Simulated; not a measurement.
# The crystal structure of K₂PtI₆

K₂PtI₆ in the tetragonal space group P4/mnc, with a = 7.415 Å and c = 11.867 Å. This is the relaxed structure, by PBEsol.

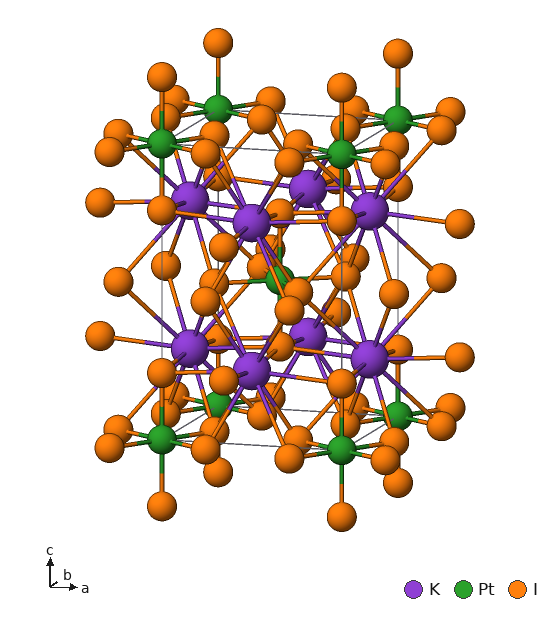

Atoms beyond the cell are drawn where they complete the neighbours of those inside.

Around each K lie twelve I, at the corners of a distorted cuboctahedron, eight at 3.61–3.72 Å and four at 4.35 Å. Around each Pt lie six I, at the corners of an octahedron, 2.67–2.69 Å away. The KI₁₂ cuboctahedra share faces and corners with one another. No two PtI₆ octahedra have an atom in common. Each I is bound to four K and one Pt. The bonds link all atoms into one three-dimensional net.

With 2 formula units in a cell of 652.5 Å³ the density is 5.27 g/cm³. Whether K₂PtI₆ takes this structure at room conditions isn't tested here.

Measured cost: 2.5 min on 4 threads of Arm Neoverse V1, shared host (cell relaxation, PBEsol, K2PtI6, 18 atoms, k-mesh 4×4×3, cutoff 420 eV).
